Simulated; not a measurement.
# Angle-resolved view of the (100) face of fcc Pt (6-atom slab), part 2 of 3

Aim: the bands that angle-resolved photoemission would see on the (100) face of fcc Pt (6-atom slab), and the vacuum level. Spin–orbit coupling is left out of the bands unless a step names it.

DFT, PBEsol, plane-wave PAW, scalar-relativistic; PAW set soft_1.

So far, work function, upper face (eV): step 2 (relaxation) 5.80.

**3. Bands by layer**

The main run: bands along the zone's path, each state's share in the top and middle regions, the DOS and the planar potential.

The input, input.yaml:

```yaml
crystal:
  lattice:
    - [2.7731313745, 0.0, 0.0]
    - [-2.7731313745, 2.7731313745, 0.0]
    - [0.0, 0.0, 25.8045]
  atoms:
    - { symbol: Pt, position: [1.0, 1.0, 0.6870769762] }
    - { symbol: Pt, position: [1.0, 0.5, 0.6134532131] }
    - { symbol: Pt, position: [1.0, 1.0, 0.537995311] }
    - { symbol: Pt, position: [1.0, 0.5, 0.462004689] }
    - { symbol: Pt, position: [1.0, 1.0, 0.3865467869] }
    - { symbol: Pt, position: [1.0, 0.5, 0.3129230238] }
kpoints:
  mp_grid: { grid: [18, 18, 1] }
scf:
  occupations: { method: fermi_dirac, width: 0.05 }
  n_extra_bands: 8
hamiltonian:
  xc: pbesol
  pseudopotentials: { kind: paw, paw: { folder: soft_1 }, xc_functional: pbe }
output:
  forces: true
  write_potential: true
  volumetric_format: []
  dos:
    projected: true
    de: 0.05
    e_range: [-30, 12]
    method: { smearing: { sigma: 0.15, scheme: gaussian } }
  eigenstates:
    kpoints:
      - [0.5, 0.0, 0.0]
      - [0.45833333, 0.0, 0.0]
      - [0.41666667, 0.0, 0.0]
      - [0.375, 0.0, 0.0]
      - [0.33333333, 0.0, 0.0]
      - [0.29166667, 0.0, 0.0]
      # [... 29 more points ...]
      - [0.05555556, 0.05555556, 0.0]
      - [0.02777778, 0.02777778, 0.0]
    e_range: [-8.0, 4.0]
    unfold:
      supercell_matrix: [[1, 0, 0], [0, 1, 0], [0, 0, 1]]
      layers:
        axis: 3
        edges: [0.157912, 0.424275, 0.424375, 0.575624, 0.575724, 0.842088]
```

On the command line:

```console
> dft run input.yaml --threads 8 --pin off --max-ram 22528MiB --backend cpu --events-out ev --progress --plain --runs-dir out
```

Numbers of over 12 decimals in the logs are rounded to 6 here.

The program printed:

```text
[...]
Crystal: 6 atoms, lattice volume = 198.443 Å³
Basis set: ecut = 420 eV, 3955 PW (Γ), exchange–correlation on 40×54×360 points (8 copies of the dense FFT grid, shifted against one another)
Bands: 62, of which v1, the nominal top of the filled ones, is band 54 counted from 1 (53 counted from 0)
Symmetry: 16 space group operations
[...]
k-points: 55 of 324
[...]
SCF iter   1: F=—  HF=-74312.725179 eV  |F-HF|=—  |Δ(HF+E_count)|=         —  Δρ=6.58e-2  dr2=1.43e1  ethr=3.10e-3  ⟨swp⟩=8.3  Hψ=14026  notcnv=0  defer=3
[...]
SCF iter  11: F=-74310.182920 eV  HF=-74310.182920 eV  |F-HF|=6.11e-10  |Δ(HF+E_count)|=   3.49e-7  Δρ=2.67e-6  dr2=3.90e-8  ethr=9.26e-11  ⟨swp⟩=18.4  Hψ=28899  notcnv=0
SCF 1 converged in 11 iterations: F = -74310.182920 eV  dr2 = 3.90e-8
[...]
NSCF: frozen V_eff on 37 k-points
WARN: The input density's exchange-correlation potential varies sharply where the density is thin. Do not read a vacuum level from v_tot or v_xc, or from such a field of the output density. On a cell that repeats whose density bears no net charge and no dipole along the vacuum's axis use v_es (v_loc + v_h of the components); under efield.dipole_correction with no amplitude use v_es + v_field, which holds any external [...]
SCF converged after 11 iterations
Free energy (F): -74310.182920 eV
[...]
Internal energy: -74310.086063 eV  (E = F + TS)
E sigma→0 (E₀):  -74310.134491 eV
Entropy (-TS):   -0.096857 eV (-16.143 meV/atom)
Fermi energy:    7.417069 eV
[...]
--- Forces (eV/Å), atoms counted from 1 ---
  atom   1  Pt     0.00000000     0.00000000     0.02407783
  atom   2  Pt     0.00000000    -0.00000000    -0.00191712
  atom   3  Pt     0.00000000    -0.00000000    -0.06130970
  atom   4  Pt     0.00000000    -0.00000000     0.06130970
  atom   5  Pt     0.00000000    -0.00000000     0.00191712
  atom   6  Pt     0.00000000     0.00000000    -0.02407783
  max |Σ_I F_I| component: 3.47e-18 eV/Å
--- Band table (eV; the first three rows and the last of 55) ---
  k-point 0: bands = [... 50 lower, 6.3153, 6.5336, 7.0126, 7.2369, 7.2369, 7.4689, 7.5385, 7.7825, ... 4 higher]
  k-point 1: bands = [... 50 lower, 6.6620, 6.7617, 6.8197, 6.9610, 7.3711, 7.3939, 7.4888, 7.5183, ... 4 higher]
  k-point 2: bands = [... 50 lower, 6.5651, 6.5812, 6.6502, 6.7646, 7.2878, 7.2898, 7.5653, 7.7171, ... 4 higher]
  k-point 54: bands = [... 50 lower, 7.8694, 7.8694, 8.4314, 8.4314, 10.0854, 10.0854, 12.0730, 12.0730, ... 4 higher]
```

Elapsed: 5.7 s, on 8 threads of AMD EPYC 9R14 (Zen 4), shared host; peak memory 1.2 GiB; 42 s of CPU time.

The column dr2 measures how far the density is from self-consistency, as an energy; F and HF (Harris–Foulkes) agree once it is small.

Numbers from this step:

| Item | Value |
| --- | --- |
| free energy | -74310.1829 eV |
| energy at zero smearing | -74310.1345 eV |
| smearing term TS | 0.09686 eV |
| Fermi energy | 7.417 eV |
| zero of energy | Fermi level |
| share of occupied states in no projected shell | 0.0143 of the occupied states in the window |
| DOS at the Fermi level | 11.40 states/eV/cell |
| work function, upper face | 5.785 eV |
| work function, lower face | 5.785 eV |

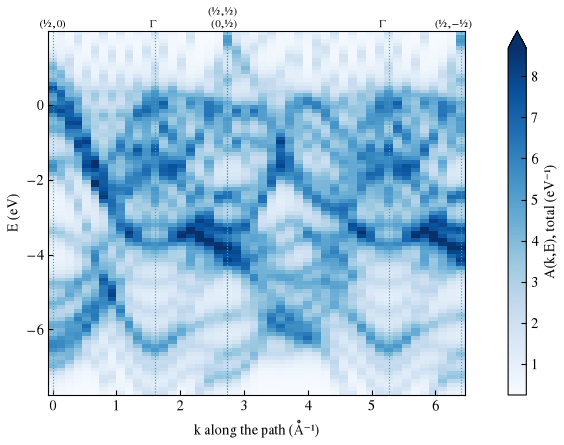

A(k,E), total over k along the path and E. Zero: Fermi level.

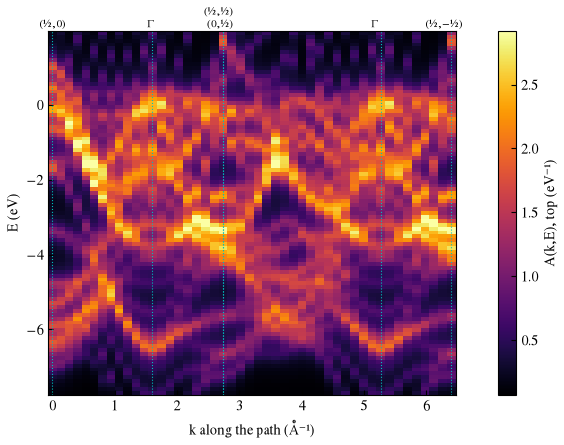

A(k,E), top over k along the path and E. Zero: Fermi level.

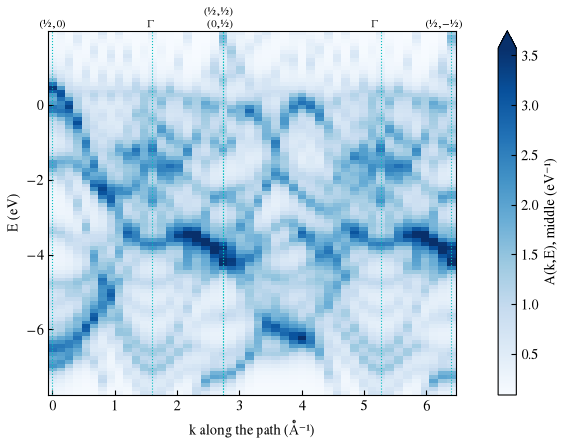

A(k,E), middle over k along the path and E. Zero: Fermi level.

Peaks of A(k,E) at the labelled points: for each region the eleven nearest the zero at most, each over 6 % of that point's highest, and the highest may be left out; weight and spread sum the levels within three half widths or 0.3 eV, so near peaks share levels. Peaks of the spectral function, the first 40 of 160 rows:

| point | weight on | E (eV) | A (1/eV) | weight near the peak | rms spread of levels (eV) |
| --- | --- | --- | --- | --- | --- |
| (½,0) | total | -6.42 | 6.045 | 8 | 0.389 |
| (½,0) | total | -5.9 | 4.63 | 6 | 0.413 |
| (½,0) | total | -5.32 | 4.263 | 6 | 0.448 |
| (½,0) | total | -4.8 | 3.931 | 4 | 0.266 |
| (½,0) | total | -3.38 | 3.49 | 2 | 0 |
| (½,0) | total | -1.64 | 5.711 | 4 | 0.089 |
| (½,0) | total | -0.64 | 4.56 | 6 | 0.249 |
| (½,0) | total | -0.12 | 7.665 | 10 | 0.413 |
| (½,0) | total | 0.44 | 7.632 | 10 | 0.425 |
| (½,0) | total | 1 | 4.254 | 6 | 0.267 |
| (½,0) | top | -6.34 | 1.844 | 1.948 | 0.265 |
| (½,0) | top | -5.88 | 1.77 | 2.362 | 0.41 |
| (½,0) | top | -5.32 | 1.696 | 2.31 | 0.438 |
| (½,0) | top | -4.8 | 1.34 | 1.495 | 0.264 |
| (½,0) | top | -3.38 | 1.109 | 0.631 | 0 |
| (½,0) | top | -1.7 | 1.879 | 1.283 | 0.087 |
| (½,0) | top | -0.64 | 1.875 | 2.182 | 0.26 |
| (½,0) | top | -0.12 | 2.467 | 3.182 | 0.424 |
| (½,0) | top | 0.44 | 2.074 | 3.274 | 0.471 |
| (½,0) | top | 1 | 1.883 | 2 | 0.285 |
| (½,0) | middle | -6.94 | 2.241 | 2.283 | 0.219 |
| (½,0) | middle | -6.5 | 2.712 | 2.851 | 0.257 |
| (½,0) | middle | -5.32 | 0.871 | 1.379 | 0.46 |
| (½,0) | middle | -4.8 | 1.251 | 1.01 | 0.251 |
| (½,0) | middle | -3.38 | 1.269 | 0.737 | 0 |
| (½,0) | middle | -1.58 | 2.131 | 1.431 | 0.08 |
| (½,0) | middle | -0.12 | 2.731 | 3.634 | 0.334 |
| (½,0) | middle | 0.44 | 3.483 | 3.451 | 0.283 |
| Γ | total | -4.76 | 2.282 | 1 | 0 |
| Γ | total | -3.76 | 5.582 | 6 | 0.336 |
| Γ | total | -3.18 | 4.545 | 5 | 0.408 |
| Γ | total | -2.56 | 5.101 | 4 | 0.16 |
| Γ | total | -2.3 | 5.327 | 5 | 0.271 |
| Γ | total | -1.62 | 5.942 | 7 | 0.265 |
| Γ | total | -1.2 | 7.332 | 7 | 0.255 |
| Γ | total | -0.16 | 6.052 | 7 | 0.27 |
| Γ | total | 0.06 | 6.006 | 7 | 0.27 |
| Γ | total | 0.98 | 2.364 | 1 | 0 |
| Γ | total | 1.96 | 1.863 | 1 | 0 |
| Γ | top | -5.54 | 0.729 | 0.319 | 0 |

The DOS has structure finer than the step of the table below, so its rows give means over 1 eV, whole bins alone (the curve runs from -11.9 to 3.92 eV). Peaks (eV: height): total -4.7: 9.13, -3.5: 13.2, -2.2: 9.65, -0.1: 11.9; Pt 5d -3.5: 12.3, -2.2: 9.07, -1.0: 8.94, -0.1: 11.3; Pt 6s -7.1: 1.41, 1.1: 0.854, 2.9: 0.880, 3.7: 0.774; Pt 6p* -3.5: 0.299, -2.7: 0.245, 2.7: 0.868, 3.6: 0.842.

* holds the states left over by the projection beside any projected weight of its own. The DOS by E, zero at the Fermi level; means over each step; values in states/eV/cell:

| E (eV) | total | Pt 5d | Pt 6s | Pt 6p* |
| --- | --- | --- | --- | --- |
| -11 | 0 | 0 | 0 | 0 |
| -10 | 0.134 | 6.5e-4 | 0.133 | 1.0e-3 |
| -9 | 0.447 | 0.0144 | 0.426 | 0.00640 |
| -8 | 0.844 | 0.133 | 0.696 | 0.0149 |
| -7 | 3.53 | 2.20 | 1.29 | 0.0367 |
| -6 | 7.51 | 6.38 | 1.05 | 0.0766 |
| -5 | 6.87 | 6.44 | 0.315 | 0.121 |
| -4 | 8.88 | 8.28 | 0.421 | 0.182 |
| -3 | 8.90 | 8.32 | 0.375 | 0.203 |
| -2 | 8.70 | 8.19 | 0.356 | 0.157 |
| -1 | 8.92 | 8.35 | 0.401 | 0.166 |
| 0 | 9.00 | 8.43 | 0.457 | 0.110 |
| 1 | 2.03 | 1.16 | 0.627 | 0.242 |
| 2 | 1.66 | 0.565 | 0.712 | 0.378 |
| 3 | 1.72 | 0.376 | 0.680 | 0.663 |

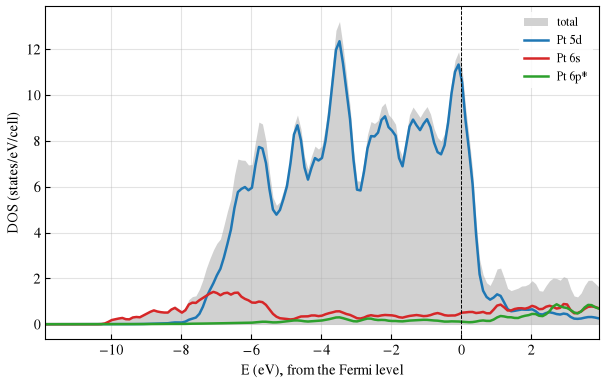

DOS against E.

This run's widths, added to any smearing of the DOS itself: Gaussian 0.3 eV, Lorentzian 0.1 eV. The intensity by binding energy, zero at the Fermi level; values in % of the maximum within 13 eV:

| binding energy (eV) | 21.2 eV | 60 eV | 1486.7 eV | 5414.7 eV | 9251.7 eV |
| --- | --- | --- | --- | --- | --- |
| 0 | 50.7 | 48.1 | 49.4 | 48.8 | 48.6 |
| 2 | 86.3 | 91.8 | 79.5 | 77.2 | 76.8 |
| 4 | 67.1 | 56.9 | 69.7 | 70.5 | 70.7 |
| 6 | 51.9 | 38.3 | 56.6 | 58.8 | 60.9 |
| 8 | 1.68 | 1.17 | 2.52 | 3.66 | 5.39 |
| 10 | 0.260 | 0.202 | 0.427 | 0.689 | 1.09 |

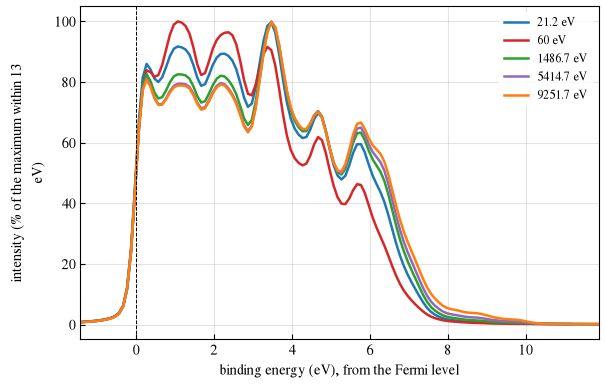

Intensity, plotted against binding energy.

Maxima picked by a test of local sharpness, so broad peaks and shoulders can be missing; peaks within 0.45 eV of a curve's cut are left out. Valence peaks, by row:

| photon energy (eV) | binding energy (eV) | height (% of the maximum within 13 eV) | main shell | its share (%) |
| --- | --- | --- | --- | --- |
| 21.2 | 5.75 | 59.88 | Pt 5d | 99.31 |
| 21.2 | 4.7 | 69.88 | Pt 5d | 99.58 |
| 21.2 | 3.45 | 100 | Pt 5d | 99.52 |
| 21.2 | 2.25 | 89.44 | Pt 5d | 99.59 |
| 21.2 | 1.1 | 91.72 | Pt 5d | 99.6 |
| 21.2 | 0.3 | 86.05 | Pt 5d | 99.68 |
| 60 | 5.7 | 46.55 | Pt 5d | 99.78 |
| 60 | 4.7 | 62.07 | Pt 5d | 99.93 |
| 60 | 3.4 | 91.78 | Pt 5d | 99.93 |
| 60 | 2.35 | 96.47 | Pt 5d | 99.94 |
| 60 | 1.1 | 100 | Pt 5d | 99.94 |
| 60 | 0.3 | 84.21 | Pt 5d | 99.94 |
| 1487 | 5.75 | 63.63 | Pt 5d | 97.83 |
| 1487 | 4.65 | 70.42 | Pt 5d | 99.31 |
| 1487 | 3.5 | 100 | Pt 5d | 99.21 |
| 1487 | 2.2 | 82.18 | Pt 5d | 99.24 |
| 1487 | 1.1 | 82.58 | Pt 5d | 99.25 |
| 1487 | 0.25 | 82.68 | Pt 5d | 99.31 |
| 5415 | 5.75 | 65.26 | Pt 5d | 95.51 |
| 5415 | 4.65 | 70.41 | Pt 5d | 98.49 |
| 5415 | 3.5 | 100 | Pt 5d | 98.23 |
| 5415 | 2.2 | 79.73 | Pt 5d | 98.33 |
| 5415 | 1.1 | 79.47 | Pt 5d | 98.35 |
| 5415 | 0.25 | 81.31 | Pt 5d | 98.52 |
| 9252 | 5.75 | 66.92 | Pt 5d | 91.88 |
| 9252 | 4.65 | 70.26 | Pt 5d | 97.21 |
| 9252 | 3.5 | 100 | Pt 5d | 96.74 |
| 9252 | 2.2 | 79.27 | Pt 5d | 96.91 |
| 9252 | 1.15 | 78.87 | Pt 5d | 96.94 |
| 9252 | 0.25 | 80.9 | Pt 5d | 97.26 |

The planar mean, electrostatic potential oscillates, so the rows of the table below give means over windows of 1.94 Å about each position, cut where the curve ends. Its maxima inside the range that stand out by 2 % of the span (Å: eV): 9.0: -3.53, 10.9: -3.30, 12.9: -2.90, 14.9: -3.30, 16.8: -3.53. Its minima: 8.0: -19.3, 10.0: -19.7, 11.9: -19.8, 13.9: -19.8, 15.8: -19.7, 17.8: -19.3.

From the Fermi level. Planar mean, electrostatic potential against z; means over each step:

| z (Å) | planar mean, electrostatic potential (eV) |
| --- | --- |
| 0.97 | 5.78 |
| 2.91 | 5.78 |
| 4.85 | 5.76 |
| 6.79 | 0.613 |
| 8.73 | -12.3 |
| 10.67 | -12.2 |
| 12.61 | -12.0 |
| 14.55 | -12.2 |
| 16.49 | -12.5 |
| 18.43 | -6.53 |
| 20.37 | 5.68 |
| 22.31 | 5.78 |
| 24.25 | 5.78 |

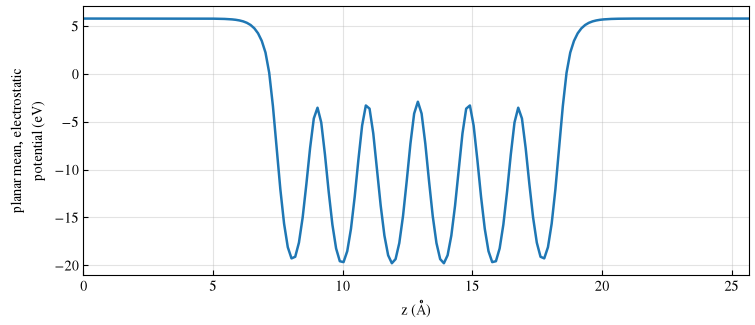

Planar mean, electrostatic potential against z.

Shapes are the site's partial DOS without matrix elements, which overweights lines from ligand s bands. Intensity, Pt L-beta5 against emission energy less the core level's binding energy, zero at the Fermi level; read off at these points:

| emission energy less the core level's binding energy (eV) | intensity, Pt L-beta5 (% of the unpolarised maximum) |
| --- | --- |
| -11 | 17.2 |
| -10 | 22.7 |
| -9 | 30.9 |
| -8 | 42.5 |
| -7 | 57.6 |
| -6 | 73.7 |
| -5 | 87.6 |
| -4 | 96.8 |
| -3 | 100.0 |
| -2 | 96.3 |
| -1 | 85.6 |
| 0 | 69.3 |
| 1 | 51.5 |

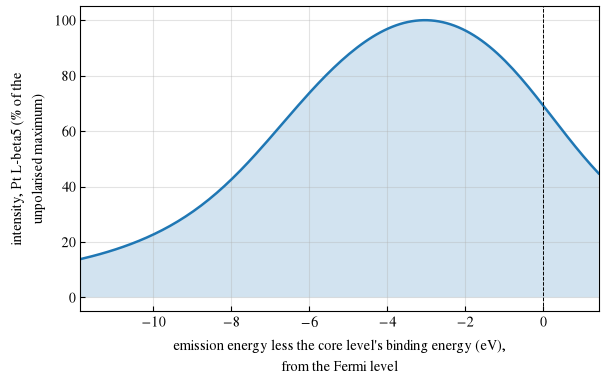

Intensity, Pt L-beta5, plotted against emission energy less the core level's binding energy.

Shapes are the site's partial DOS without matrix elements, which overweights lines from ligand s bands. Emission peaks, by row:

| line | energy (eV) | height (%) |
| --- | --- | --- |
| Pt L-beta5 | -3.05 | 100 |

Table of broadened DOS, unweighted empty DOS by E, zero at the Fermi level; read off at these points:

| E (eV) | broadened DOS, unweighted empty DOS (states/eV/cell) |
| --- | --- |
| -0.93 | 1.4e-4 |
| -0.62 | 0.0235 |
| -0.23 | 1.51 |
| -0.03 | 4.13 |
| 0.07 | 5.35 |
| 0.17 | 6.00 |
| 0.38 | 5.27 |
| 0.78 | 2.34 |
| 1.07 | 2.06 |
| 1.38 | 1.75 |
| 1.68 | 1.64 |
| 2.08 | 1.69 |
| 2.38 | 1.71 |
| 2.67 | 1.90 |
| 3.08 | 1.69 |
| 3.38 | 1.51 |

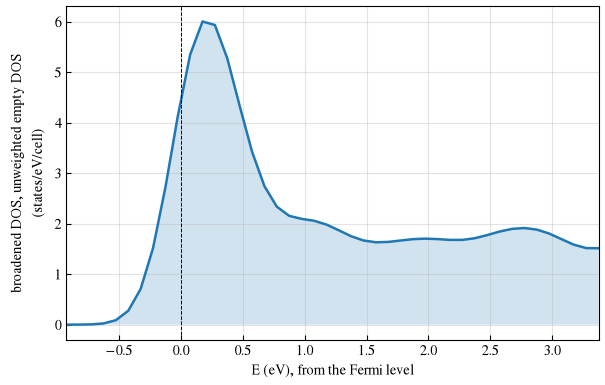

Broadened DOS, unweighted empty DOS against E.

The spectra weight each projected shell by its atomic cross section (Dirac–Hartree–Slater) and angular factor, for linear light with the analyser at 0° from the polarisation. Broadening, on top of any smearing of the DOS itself: a Gaussian of 0.3 eV and a Lorentzian of 0.1 eV plus 0 times the binding energy (full widths), Fermi edge at 300 K. Each atom is damped by exp[−depth/(λ cos θ)], θ = 75° from the normal, λ from the universal curve. Curves are cut 10 eV under the photon energy, above any shell that the free atom's threshold puts out of reach, or at the lower edge of the window: 11.2 eV at 21.2 eV, 11.9 eV at 60 eV, 11.9 eV at 1486.7 eV, 11.9 eV at 5414.7 eV and 11.9 eV at 9251.7 eV. A star in tables and legends marks shells that hold the states left over by the projection (1.4 % of the filled ones), a stand-in for orbitals that the files don't project on. Dipole terms alone, which is rough above 3 keV; no background, satellites or final-state effects.

How the area divides among the shells (%):

| shell | 21.2 eV | 60 eV | 1486.7 eV | 5414.7 eV | 9251.7 eV |
| --- | --- | --- | --- | --- | --- |
| Pt 6s | 0.3 | 0.1 | 1.6 | 3.5 | 6.4 |
| Pt 5d | 99.4 | 99.9 | 98.4 | 96.4 | 93.3 |

Cross sections used, in Mb an electron:

| shell | 21.2 eV | 60 eV | 1486.7 eV | 5414.7 eV | 9251.7 eV |
| --- | --- | --- | --- | --- | --- |
| Pt 6s | 0.067 | 0.011 | 2.6e-4 | 2.9e-5 | 1.1e-5 |
| Pt 5d | 3.6 | 1.1 | 0.0022 | 1.1e-4 | 2.2e-5 |

Regions along c: top from 14.9 to 21.7 Å, middle from 11.0 to 14.9 Å.

States with weight above 0.08 nearest the zero at (½,0) of the zone, within the window kept, -7.9 to 2.0 eV (levels that the program groups as degenerate share a row):

| E (eV) | weight, total | weight, top | weight, middle |
| --- | --- | --- | --- |
| -4.79 | 2.00 | 0.66 | 0.67 |
| -3.38 | 2.00 | 0.63 | 0.74 |
| -1.74 | 2.00 | 0.80 | 0.41 |
| -1.56 | 2.00 | 0.49 | 1.03 |
| -0.65 | 2.00 | 0.91 | 0.18 |
| -0.14 | 2.00 | 0.66 | 0.69 |
| -0.10 | 2.00 | 0.62 | 0.77 |
| 0.45 | 2.00 | 0.98 | 0.04 |
| 0.45 | 2.00 | 0.02 | 1.96 |
| 1.01 | 2.00 | 1.00 | 0.00 |

States with weight above 0.08 nearest the zero at Γ of the zone, within the window kept, -7.9 to 2.0 eV (levels that the program groups as degenerate share a row):

| E (eV) | weight, total | weight, top | weight, middle |
| --- | --- | --- | --- |
| -1.33 | 1.00 | 0.41 | 0.18 |
| -1.20 | 2.00 | 0.56 | 0.87 |
| -1.10 | 1.00 | 0.35 | 0.30 |
| -0.88 | 1.00 | 0.32 | 0.36 |
| -0.40 | 1.00 | 0.18 | 0.65 |
| -0.18 | 2.00 | 0.92 | 0.16 |
| 0.05 | 1.00 | 0.48 | 0.03 |
| 0.12 | 1.00 | 0.41 | 0.18 |
| 0.36 | 2.00 | 0.62 | 0.75 |
| 1.00 | 1.00 | 0.45 | 0.10 |

States with weight above 0.08 nearest the zero at (0,½) of the zone, within the window kept, -7.9 to 2.0 eV (levels that the program groups as degenerate share a row):

| E (eV) | weight, total | weight, top | weight, middle |
| --- | --- | --- | --- |
| -3.29 | 2.00 | 0.82 | 0.36 |
| -2.46 | 2.00 | 0.69 | 0.62 |
| -2.38 | 2.00 | 0.72 | 0.57 |
| -1.21 | 2.00 | 0.49 | 1.02 |
| -0.69 | 2.00 | 0.71 | 0.58 |
| -0.37 | 2.00 | 0.89 | 0.21 |
| 0.03 | 2.00 | 0.68 | 0.63 |
| 0.66 | 2.00 | 0.63 | 0.74 |
| 1.62 | 2.00 | 0.82 | 0.36 |
| 1.83 | 2.00 | 0.58 | 0.83 |

States with weight above 0.08 nearest the zero at (½,½) of the zone, within the window kept, -7.9 to 2.0 eV (levels that the program groups as degenerate share a row):

| E (eV) | weight, total | weight, top | weight, middle |
| --- | --- | --- | --- |
| -3.29 | 2.00 | 0.82 | 0.36 |
| -2.46 | 2.00 | 0.69 | 0.62 |
| -2.38 | 2.00 | 0.72 | 0.57 |
| -1.21 | 2.00 | 0.49 | 1.02 |
| -0.69 | 2.00 | 0.71 | 0.58 |
| -0.37 | 2.00 | 0.89 | 0.21 |
| 0.03 | 2.00 | 0.68 | 0.63 |
| 0.66 | 2.00 | 0.63 | 0.74 |
| 1.62 | 2.00 | 0.82 | 0.36 |
| 1.83 | 2.00 | 0.58 | 0.83 |

The largest force component on a free atom is 0.024 eV/Å, so the atoms are at rest for these settings too. At the Fermi level the DOS is 11.40 states/eV a cell, and on the broadened curves Pt 5d holds 95 % of the total there.

(Part 2 of 3 ends here.)

[Logs are printed without paths, hosts, clocks, repeated set-up lines and the standing remarks that a program may print on its own settings, such as how far it seeks lower states.]

[Hosts, paths, dates, database ids (printed as entryN), source tags and the programs' standing remarks are cut or masked in the printed files.]

[Maps of the electrostatic potential energy from the program leave out the sawtooth potential of an applied field or a dipole correction, so their vacuum need not be flat; work functions include it.]
